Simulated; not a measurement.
# CeAl4Si2Rh: parallel and opposed starts, part 2 of 3

Aim: find out whether CeAl4Si2Rh carries moments, and which collinear order costs least.

Plane-wave spin-polarised DFT; first run at PBE with U = 6 eV on Ce f; each input names its own settings.

So far, largest site moment (μB): step 2 (order 1, typed as ferro +) 0.992.

In doubt: a part-filled 4f shell, where there is one, can sit in one of many states, so energies may not be the lowest and differences between runs may mislead.

### 3. Run 2 (antiferro q=(0,1/2,0) +−)

Level of this step: PBE with U = 6 eV on Ce f; plane-wave spin-polarised DFT, collinear, default PAW files, self-consistent single point.

Wavevectors q are in fractions of the reciprocal vectors of the first cell as typed.

Opposed moments come next; the k mesh has the same density, so that energies compare.

The shells start from the occupation matrices of the lowest run so far, in the hope that the orders share one orbital state.

This order needs a doubled cell of 16 atoms.

input.yaml reads:

```yaml
crystal:
  lattice:
    - [4.245376, 0.0, 0.0]
    - [0.0, 8.490752, 0.0]
    - [0.0, 0.0, 7.90682]
  atoms:
    - { symbol: Ce, position: [0.0, 0.0, 0.5], spin: 1.0 }
    - { symbol: Ce, position: [0.0, 0.5, 0.5], spin: -1.0 }
    - { symbol: Al, position: [0.0, 0.25, 0.829271] }
    - { symbol: Al, position: [0.0, 0.75, 0.829271] }
    - { symbol: Al, position: [0.5, 0.0, 0.829271] }
    - { symbol: Al, position: [0.5, 0.5, 0.829271] }
    - { symbol: Al, position: [0.0, 0.25, 0.170729] }
    - { symbol: Al, position: [0.0, 0.75, 0.170729] }
    - { symbol: Al, position: [0.5, 0.0, 0.170729] }
    - { symbol: Al, position: [0.5, 0.5, 0.170729] }
    - { symbol: Si, position: [0.5, 0.25, 0.64407] }
    - { symbol: Si, position: [0.5, 0.75, 0.64407] }
    - { symbol: Si, position: [0.5, 0.25, 0.35593] }
    - { symbol: Si, position: [0.5, 0.75, 0.35593] }
    - { symbol: Rh, position: [0.0, 0.0, 0.0] }
    - { symbol: Rh, position: [0.0, 0.5, 0.0] }
magnetization:
  spin_polarized: true
kpoints:
  mp_grid: { grid: [10, 5, 6] }
hamiltonian:
  xc: pbe
  hubbard:
    occupation_matrices:
      a0_more:
        matrix:
          - [0.0109, 0.0, 0.0, -0.0003, 0.0, 0.0, 0.0]
          - [0.0, 0.0046, 0.0, 0.0, 0.0, 0.0018, 0.0]
          - [0.0, 0.0, 0.628, 0.0, 0.0, 0.0, -0.4738]
          - [-0.0003, 0.0, 0.0, 0.0088, 0.0, 0.0, 0.0]
          - [0.0, 0.0, 0.0, 0.0, 0.0095, 0.0, 0.0]
          - [0.0, 0.0018, 0.0, 0.0, 0.0, 0.0079, 0.0]
          - [0.0, 0.0, -0.4738, 0.0, 0.0, 0.0, 0.3657]
      a0_less:
        matrix:
          - [0.0101, 0.0, 0.0, 0.0, 0.0, 0.0, 0.0]
          - [0.0, 0.0039, 0.0, 0.0, 0.0, 0.0014, 0.0]
          - [0.0, 0.0, 0.0034, 0.0, 0.0, 0.0, -0.0006]
          - [0.0, 0.0, 0.0, 0.0074, 0.0, 0.0, 0.0]
          - [0.0, 0.0, 0.0, 0.0, 0.0089, 0.0, 0.0]
          - [0.0, 0.0014, 0.0, 0.0, 0.0, 0.0071, 0.0]
          - [0.0, 0.0, -0.0006, 0.0, 0.0, 0.0, 0.0066]
    sites:
      - { site: 0, l: f, u_eff: 6.0, starting_ns: [{ spin: up, occupation_matrix: a0_more }, { spin: down, occupation_matrix: a0_less }] }
      - { site: 1, l: f, u_eff: 6.0, starting_ns: [{ spin: up, occupation_matrix: a0_less }, { spin: down, occupation_matrix: a0_more }] }
scf:
  occupations: { method: fermi_dirac, width: 0.1 }
  lower_state_search: "off"
checkpoint:
  write: ground.run
  compress: false
  write_wavefunctions: false
  write_every: 100000
```

Command:

```console
$ dft run input.yaml --threads 4 --pin off --max-ram 8192MiB --backend cpu --events-out ev --progress --plain --runs-dir out
```

Numbers of over 12 decimals in the logs are rounded to 6 here.

Log:

```text
[...]
band count auto-derived: 68, from the close of a first SCF at 66 (N_el = 98.0; filled up to band 49; 66 by the electrons, moments and atoms)
[...]
Crystal: 16 atoms, lattice volume = 285.013 Å³
Basis set: ecut = 420 eV, 5541 PW (Γ)
Bands: 66, of which v1, the nominal top of the filled ones, is band 49 counted from 1 (48 counted from 0)
Symmetry: 8 space group operations
[...]
k-points: 72 of 300
[...]
Starting moments: Σ|m| = 2 μB on 2 of 16 sites
Starting magnetic order: antiferromagnet; a translation exchanges its spin sublattices: spin-degenerate at every k-point
[...]
SCF iter   1: F=—  HF=-32826.746670 eV  |F-HF|=—  |Δ(HF+E_count)|=         —  Δρ=9.40e-2 (↑9.40e-2 ↓9.40e-2)  dr2=2.62e2  dr2_m=1.12e0  M=0.000 μB ∫|m|=2.156 μB  β_m=1.00  ethr=3.10e-3  ⟨swp⟩=12.0  Hψ=27015  notcnv=0
[...]
SCF iter   6: F=—  HF=-32808.219001 eV  |F-HF|=—  |Δ(HF+E_count)|=   2.37e-2  Δρ=2.61e-3 (↑2.61e-3 ↓2.61e-3)  dr2=1.24e-1  dr2_m=1.86e-4  M=0.000 μB ∫|m|=2.223 μB  β_m=0.30  ethr=2.56e-4  ⟨swp⟩=7.9  Hψ=11737  notcnv=0  defer=69
[...]
spin-set hold released at iteration 6 (site moments contracting): the magnetisation degrees of freedom join the quasi-Newton model from the next iteration; the mixer history was flushed
SCF iter   7: F=—  HF=-32808.215419 eV  |F-HF|=—  |Δ(HF+E_count)|=   3.58e-3  Δρ=1.09e-3 (↑1.09e-3 ↓1.09e-3)  dr2=1.55e-2  dr2_m=5.57e-5  M=0.000 μB ∫|m|=2.224 μB  β_m=0.39  ethr=1.26e-4  ⟨swp⟩=3.1  Hψ=7943  notcnv=0  defer=40
[...]
SCF iter  13: F=-32808.227005 eV  HF=-32808.227005 eV  |F-HF|=4.95e-8  |Δ(HF+E_count)|=   1.41e-7  Δρ=1.78e-6 (↑1.78e-6 ↓1.78e-6)  dr2=1.18e-8  dr2_m=4.55e-9  M=0.000 μB ∫|m|=2.223 μB  ethr=9.97e-11  ⟨swp⟩=4.6  Hψ=12933  notcnv=0
SCF 1, on 66 bands, converged in 13 iterations: F = -32808.227005 eV; the run's SCF on all bands comes behind
[...]
The result of the SCF on 66 bands, without forces or a stress, told ahead of the SCF on all bands, whose result is the run's:
SCF converged after 13 iterations
Magnetization: 0.0000 μB (49.0000 up, 49.0000 down)
Absolute magnetization: 2.1912 μB (∫|ρ↑−ρ↓|, with the PAW one-centre terms)
[...]
Per-site moments (μB) at R_I (Å): [(0.997827, 1.324455), (-0.997827, 1.324455), (3.8211235439732166e-17, 1.037673), (-2.3152181048085216e-18, 1.037673), (-6.137321141711485e-5, 1.037673), (6.137321141711873e-5, 1.037673), (2.852765759820411e-17, 1.037673), (2.5405024566273642e-17, 1.037673), (-6.137321141710273e-5, 1.037673), (6.137321141710458e-5, 1.037673), (-1.1732804980837235e-17, 0.939787), (-7.824872419551628e-18, 0.939787), (-9.639632651872131e-18, 0.939787), (-3.544951273455214e-17, 0.939787), (0.00193276, 1.037673), (-0.00193276, 1.037673)]
Free energy (F): -32808.227005 eV
[...]
Internal energy: -32808.072573 eV  (E = F + TS)
E sigma→0 (E₀):  -32808.149789 eV
Entropy (-TS):   -0.154432 eV (-9.652 meV/atom)
Fermi energy:    10.983246 eV
[...]
--- Specified on-site occupations, and those of the state reported ---
  electrons in the specified blocks: 2.1656 specified, 2.1653 found
  site 1 (l=f) ↓: largest change of an orbital's occupation 0.0010; electrons 1.0354 specified, 1.0355 found; spectral distance 0.0002
  site 0 (l=f) ↑: largest change of an orbital's occupation 0.0010; electrons 1.0354 specified, 1.0355 found; spectral distance 0.0002
[...]
--- Band table (eV; the first three rows and the last of 144) ---
  k-point 0 ↑: bands = [... 45 lower, 9.6658, 10.5351, 10.7500, 11.1949, 11.1964, 11.2547, 11.4172, 11.4647, ... 13 higher]
  k-point 1 ↑: bands = [... 45 lower, 9.8771, 10.6475, 10.6555, 10.6971, 10.8067, 11.4034, 11.4553, 11.4563, ... 13 higher]
  k-point 2 ↑: bands = [... 45 lower, 10.0196, 10.4596, 10.5502, 10.6133, 10.8739, 11.7912, 11.8251, 11.8527, ... 13 higher]
  k-point 71 ↓: bands = [... 45 lower, 8.6567, 8.8591, 9.8400, 10.5593, 11.9551, 12.0247, 12.1709, 12.2028, ... 13 higher]
Bands: 68, of which v1, the nominal top of the filled ones, is band 49 counted from 1 (48 counted from 0)
[...]
Starting moments: Σ|m| = 2 μB on 2 of 16 sites; this step starts from the density that it was given
iter 1 solved again at ethr=1.41e-6 eV; its pass at ethr=3.10e-3 eV (dr2=1.38e-3 eV) is discarded
SCF iter   1: F=—  HF=-32808.227005 eV  |F-HF|=—  |Δ(HF+E_count)|=         —  Δρ=1.81e-6 (↑1.81e-6 ↓1.81e-6)  dr2=1.26e-8  dr2_m=4.44e-9  M=0.000 μB ∫|m|=2.223 μB  β_m=0.30  ethr=1.41e-6  ⟨swp⟩=3.4  Hψ=36354  notcnv=0
eigensolver tolerance schedule: the retry pair's looser diagonalisation over-reported the residual by 110229.56 of it (diagonalisation noise at an unbounded share of the residual, at the tolerance the schedule requests for it); recorded, not acted on — ethr = c·dr2/N_el stays at c = 1.0e-1
[...]
SCF iter   2: F=-32808.227005 eV  HF=-32808.227005 eV  |F-HF|=4.66e-8  |Δ(HF+E_count)|=   2.29e-7  Δρ=1.69e-6 (↑1.69e-6 ↓1.69e-6)  dr2=8.97e-9  dr2_m=4.22e-9  M=0.000 μB ∫|m|=2.223 μB  ethr=1.28e-11  ⟨swp⟩=14.1  Hψ=30822  notcnv=0
SCF 2 converged in 2 iterations: F = -32808.227005 eV  dr2 = 8.97e-9
SCF converged after 15 iterations (13 of them on 66 bands)
Magnetization: 0.0000 μB (49.0000 up, 49.0000 down)
Absolute magnetization: 2.1912 μB (∫|ρ↑−ρ↓|, with the PAW one-centre terms)
[...]
Per-site moments (μB) at R_I (Å): [(0.997827, 1.324455), (-0.997827, 1.324455), (2.69936379905364e-17, 1.037673), (1.5740487887995263e-18, 1.037673), (-6.139330240011687e-5, 1.037673), (6.139330240011106e-5, 1.037673), (3.059856224472043e-17, 1.037673), (-1.1291192939218749e-17, 1.037673), (-6.139330240014621e-5, 1.037673), (6.139330240012122e-5, 1.037673), (-4.5053748966203604e-17, 0.939787), (8.737118667960399e-18, 0.939787), (-9.290139734873278e-18, 0.939787), (-9.927851050102279e-18, 0.939787), (0.0019328, 1.037673), (-0.0019328, 1.037673)]
Free energy (F): -32808.227005 eV
[...]
Internal energy: -32808.072573 eV  (E = F + TS)
E sigma→0 (E₀):  -32808.149789 eV
Entropy (-TS):   -0.154432 eV (-9.652 meV/atom)
Fermi energy:    10.983246 eV
[...]
--- Specified on-site occupations, and those of the state reported ---
  electrons in the specified blocks: 2.1656 specified, 2.1653 found
[...]
--- Band table (eV; the first three rows and the last of 144) ---
  k-point 0 ↑: bands = [... 45 lower, 9.6658, 10.5351, 10.7500, 11.1949, 11.1964, 11.2547, 11.4172, 11.4647, ... 15 higher]
  k-point 1 ↑: bands = [... 45 lower, 9.8771, 10.6475, 10.6555, 10.6971, 10.8067, 11.4034, 11.4553, 11.4563, ... 15 higher]
  k-point 2 ↑: bands = [... 45 lower, 10.0196, 10.4596, 10.5502, 10.6133, 10.8739, 11.7912, 11.8251, 11.8527, ... 15 higher]
  k-point 71 ↓: bands = [... 45 lower, 8.6567, 8.8591, 9.8400, 10.5593, 11.9551, 12.0247, 12.1709, 12.2028, ... 15 higher]
Occupation matrices written to <dir>
```

Elapsed: 70 s, on 4 threads of Arm Neoverse V2, shared host; peak memory 2.6 GiB; 4.6 min of CPU time.

Site moment by atom:

```tsv
atom	site moment (μB)
Ce1	0.998
Ce2	-0.998
Al3	0.000
Al4	0.000
Al5	0.000
Al6	0.000
Al7	0.000
Al8	0.000
Al9	0.000
Al10	0.000
Si11	0.000
Si12	0.000
Si13	0.000
Si14	0.000
Rh15	0.002
Rh16	-0.002
```

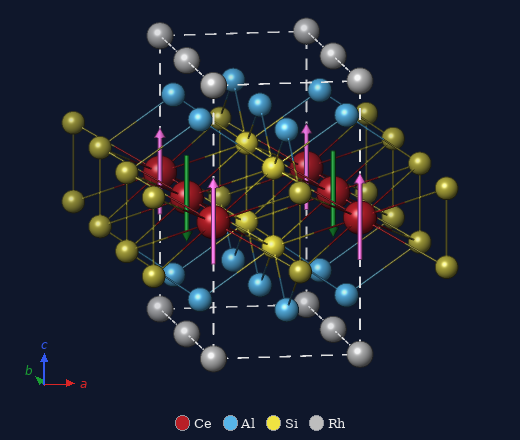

Site moment as arrows, the longest 0.998 μB. Up and down stand for the sign. Arrows give size and sign along the axis of quantisation, drawn up and down the page. The two directions have two colours. Some periodic images of atoms are drawn too.

The run ends antiferromagnetic, with moments up to 0.998 μB, 0.0850 meV an atom below the first run in free energy.

### 4. Run 3 (antiferro q=(1/2,1/2,0) +−)

A self-consistent run from these starting moments shows which magnetic state they lead to.

To compare like with like, the orbital state of the lowest run so far is carried over.

This order needs a doubled cell of 16 atoms.

This run holds the same structure in another cell (a 4.245 → 8.491 Å, b 8.491 → 6.004 Å, γ 90.0 → 45.0°).

input.yaml reads:

```yaml
crystal:
  lattice:
    - [8.490752, 0.0, 0.0]
    - [4.245376, 4.245376, 0.0]
    - [0.0, 0.0, 7.90682]
  atoms:
    - { symbol: Ce, position: [0.0, 0.0, 0.5], spin: 1.0 }
    - { symbol: Ce, position: [0.5, 0.0, 0.5], spin: -1.0 }
    - { symbol: Al, position: [0.75, 0.5, 0.829271] }
    - { symbol: Al, position: [0.25, 0.5, 0.829271] }
    - { symbol: Al, position: [0.25, 0.0, 0.829271] }
    - { symbol: Al, position: [0.75, 0.0, 0.829271] }
    - { symbol: Al, position: [0.75, 0.5, 0.170729] }
    - { symbol: Al, position: [0.25, 0.5, 0.170729] }
    - { symbol: Al, position: [0.25, 0.0, 0.170729] }
    - { symbol: Al, position: [0.75, 0.0, 0.170729] }
    - { symbol: Si, position: [0.0, 0.5, 0.64407] }
    - { symbol: Si, position: [0.5, 0.5, 0.64407] }
    - { symbol: Si, position: [0.0, 0.5, 0.35593] }
    - { symbol: Si, position: [0.5, 0.5, 0.35593] }
    - { symbol: Rh, position: [0.0, 0.0, 0.0] }
    - { symbol: Rh, position: [0.5, 0.0, 0.0] }
magnetization:
  spin_polarized: true
kpoints:
  mp_grid: { grid: [5, 10, 6] }
hamiltonian:
  xc: pbe
  hubbard:
    occupation_matrices:
      a0_more:
        matrix:
          - [0.0111, 0.0, 0.0, -0.0003, 0.0, 0.0, 0.0]
          - [0.0, 0.0045, 0.0, 0.0, 0.0, 0.0017, 0.0]
          - [0.0, 0.0, 0.6271, 0.0, 0.0, 0.0, -0.4741]
          - [-0.0003, 0.0, 0.0, 0.0089, 0.0, 0.0, 0.0]
          - [0.0, 0.0, 0.0, 0.0, 0.0096, 0.0, 0.0]
          - [0.0, 0.0017, 0.0, 0.0, 0.0, 0.008, 0.0]
          - [0.0, 0.0, -0.4741, 0.0, 0.0, 0.0, 0.3664]
      a0_less:
        matrix:
          - [0.0099, 0.0, 0.0, 0.0, 0.0, 0.0, 0.0]
          - [0.0, 0.004, 0.0, 0.0, 0.0, 0.0015, 0.0]
          - [0.0, 0.0, 0.0034, 0.0, 0.0, 0.0, -0.0007]
          - [0.0, 0.0, 0.0, 0.0073, 0.0, 0.0, 0.0]
          - [0.0, 0.0, 0.0, 0.0, 0.0088, 0.0, 0.0]
          - [0.0, 0.0015, 0.0, 0.0, 0.0, 0.007, 0.0]
          - [0.0, 0.0, -0.0007, 0.0, 0.0, 0.0, 0.0067]
    sites:
      - { site: 0, l: f, u_eff: 6.0, starting_ns: [{ spin: up, occupation_matrix: a0_more }, { spin: down, occupation_matrix: a0_less }] }
      - { site: 1, l: f, u_eff: 6.0, starting_ns: [{ spin: up, occupation_matrix: a0_less }, { spin: down, occupation_matrix: a0_more }] }
scf:
  occupations: { method: fermi_dirac, width: 0.1 }
  lower_state_search: "off"
checkpoint:
  write: ground.run
  compress: false
  write_wavefunctions: false
  write_every: 100000
```

Log:

```text
Warning: crystal.symmetry: narrowed to the stabiliser of the occupation matrices — unitary ops 16 → 8, anti-unitary 16 → 8; lowered by the specified shells (site 0, l: f), (site 1, l: f); largest admitted image defect 3.3e-16, smallest excluded 6.2e-1 — at a splitting's scale: the group the occupation matrices' own texture admits
[...]
Crystal: 16 atoms, lattice volume = 285.013 Å³
[...]
k-point 1 ↑: bands = [... 45 lower, 9.2717, 9.2951, 9.8773, 10.6494, 11.4034, 11.4554, 11.5009, 12.0314, ... 15 higher]
  k-point 2 ↑: bands = [... 45 lower, 9.0962, 9.1421, 10.5504, 10.8739, 11.7785, 11.8255, 11.8528, 11.9070, ... 15 higher]
  k-point 71 ↓: bands = [... 45 lower, 9.4791, 9.6219, 10.5583, 10.6776, 11.2309, 11.8598, 12.0660, 12.2708, ... 15 higher]
Occupation matrices written to <dir>
[key lines of the parts left out:]
SCF converged after 17 iterations (15 of them on 66 bands)
Magnetization: 0.0000 μB (49.0000 up, 49.0000 down)
Free energy (F): -32808.224287 eV
Fermi energy:    10.983406 eV
```

Run time: 78 s. Hardware: 4 threads; peak memory 2.6 GiB; 5.1 min of CPU time.

Site moment by atom:

```tsv
atom	site moment (μB)
Ce1	0.993
Ce2	-0.993
Al3	0.000
Al4	0.000
Al5	0.000
Al6	0.000
Al7	0.000
Al8	0.000
Al9	0.000
Al10	0.000
Si11	0.000
Si12	0.000
Si13	0.000
Si14	0.000
Rh15	-0.001
Rh16	0.001
```

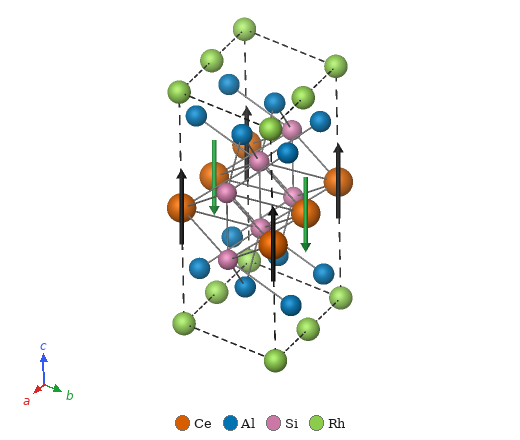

Site moment as arrows, the longest 0.993 μB. Up and down stand for the sign. Arrows give size and sign along the axis of quantisation, drawn up and down the page. The two directions have two colours. Some periodic images of atoms are drawn too.

The run ends antiferromagnetic, with moments up to 0.993 μB, 0.0849 meV an atom above the first run in free energy.

(Part 2 of 3 ends here.)

[Logs and program files are shortened in this print: banners, set-up blocks, solver, clock and traceback lines can be left out without a mark of their own.]

[Logs are printed without paths, hosts, clocks, repeated set-up lines and the standing remarks that a program may print on its own settings, such as how far it seeks lower states.]

[Hosts, paths, dates, database ids (printed as entryN), source tags and the programs' standing remarks are cut or masked in the printed files.]

[Where a cell is said to come from a database of computed structures, the database is the Materials Project.]
